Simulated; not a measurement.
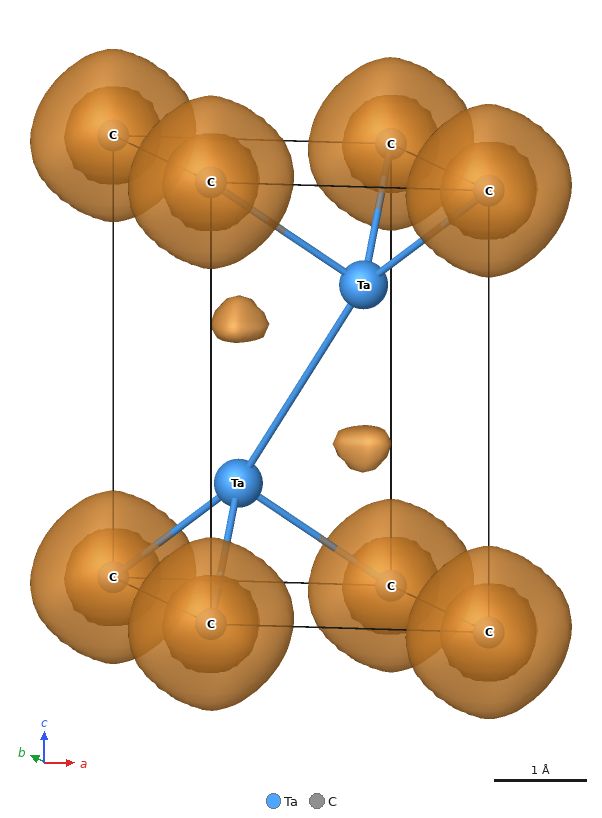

The picture shows: Ta₂C. Isosurface of the electron localisation function at 0.7 (orange), seen at an oblique angle. Only the valence region is drawn (cores and ρ < 0.01 e/Å³ removed). Sticks mark near contacts.

Space group P-3m1; computed pressure about 9 GPa in this cell.

Computed with an electronic-structure code, DFT, PBE, plane-wave PAW, default files, scalar-relativistic, frozen cores.

In a PAW calculation such maps are meaningful between the atoms, not at the nuclei.

**Describe the localisation domains.**

The ELF exceeds this value in one region wrapped around C (its valence shell) and two pockets between the atoms, centred on no nucleus (multi-centre or interstitial), counted in one cell of 3 atoms. Any copies at cell faces, edges or corners count once. Profiles from the grid: Ta–C (2.18 Å): the ELF peaks at about 0.75 in the valence shell of C, 0.7 Å from its nucleus, and is about 0.25 at the midpoint. Ta–Ta (3.00 Å): the ELF is about 0.40 at the midpoint.

**Does the calculation give a band gap?**

It is metallic or semimetallic at this level of theory: no gap opens.

The run behind this (3 atoms in its input) took 95 s of wall time on one thread of Intel Xeon at 2.5 GHz (Skylake/Cascade Lake), with a peak memory of 0.53 GiB. Command: `dft run input.yaml --threads 1 --pin off --max-ram 3072MiB --backend cpu --events-out ev --progress --plain --runs-dir out`. The host was shared, and the program was a development build.
